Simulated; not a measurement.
# TaN (P6/mmm): pressure against volume, fitted and tested on a withheld row

System: TaN (P6/mmm), 3 N and 3 Ta in the cell. From the study “TaN (P6/mmm): zone-centre modes under pressure”.

Method: DFT PBEsol, scalar-relativistic, plane waves, PAW; PAW set soft_1. Settings shared by all rows: cutoff 420 eV, 9×9×12 k-mesh. Spin-orbit coupling is left out, which can matter for the heavy elements here. The PAW files were made for PBE; the program adapts parts of them to the functional of the run, but their partial waves stay those of PBE, an approximation that was not tested in this session. Only the zone centre was solved, so an instability at another wavevector cannot show here.

Each row is one cell with its response, relaxed at fixed volume as far as symmetry leaves anything free; energies are extrapolated to zero smearing, and E0 is that at rest; imaginary frequencies occur in the series; shape and atoms are relaxed in each cell where symmetry leaves them free; all runs use 9×9×12 k points and Methfessel-Paxton smearing of 0.2 eV.

Computed values, one withheld:

```tsv
volume (Å³/atom)	pressure (GPa)
10.214	39.15
10.441	29.62
10.668	21.03
10.895	13.28
11.122	?
11.235	3.06
11.349	-0.01
11.576	-5.69
11.803	-10.82
12.03	-15.44
```

Fit the rows given and predict the pressure at volume = 11.122 Å³/atom.

**Law.** The bulk modulus is B = −dP/d ln V, and it changes with volume, so the pressure is fitted as a parabola in u = ln(V/11.235). In symbols, P = c0 + c1 u + c2 u², with pressure in GPa.

**Fit.** Least squares on 9 rows gives c0 = 3.0393, c1 = -314.557 and c2 = 666.484.

```tsv
volume (Å³/atom)	u	computed	fit	computed − fit
10.214	-0.095275	39.15	39.058	0.092
10.441	-0.073294	29.62	29.675	-0.055
10.668	-0.051785	21.03	21.116	-0.086
10.895	-0.03073	13.28	13.335	-0.055
11.235	0	3.06	3.039	0.021
11.349	0.010096	-0.01	-0.068	0.058
11.576	0.0299	-5.69	-5.770	0.080
11.803	0.04932	-10.82	-10.853	0.033
12.03	0.06837	-15.44	-15.351	-0.089
```

At V = 11.235, where u = 0, the slope gives B = −dP/d ln V = 315 GPa. The fit crosses zero pressure at u = 0.00987, V = 11.35 Å³/atom.

**Prediction.** At volume = 11.122 Å³/atom, u = -0.010109, so the law predicts 6.287 GPa. The computed value is 6.29 GPa, within one unit of its last digit of the prediction. The row lies between fitted rows, so this is an interpolation. The miss is of the size of the rounding of the printed values.

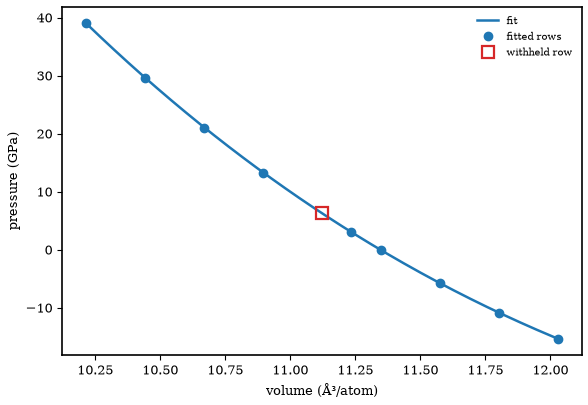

The rows, the fitted law and the withheld row.

Wall times in the study that this comes from, which may hold more runs than are used here (PBEsol, TaN, 6 atoms, k-mesh 9×9×12, cutoff 420 eV), all on 8 threads of Arm Neoverse N1, shared host:

| run | runs | wall time |
| --- | --- | --- |
| cell relaxation | 11 | 8.7 to 23 s each |
| DFPT phonons | 10 | 73 to 84 s each |

[Logs are printed without paths, hosts, clocks, repeated set-up lines and the standing remarks that a program may print on its own settings, such as how far it seeks lower states.]

[Hosts, paths, dates, database ids (printed as entryN), source tags and the programs' standing remarks are cut or masked in the printed files.]
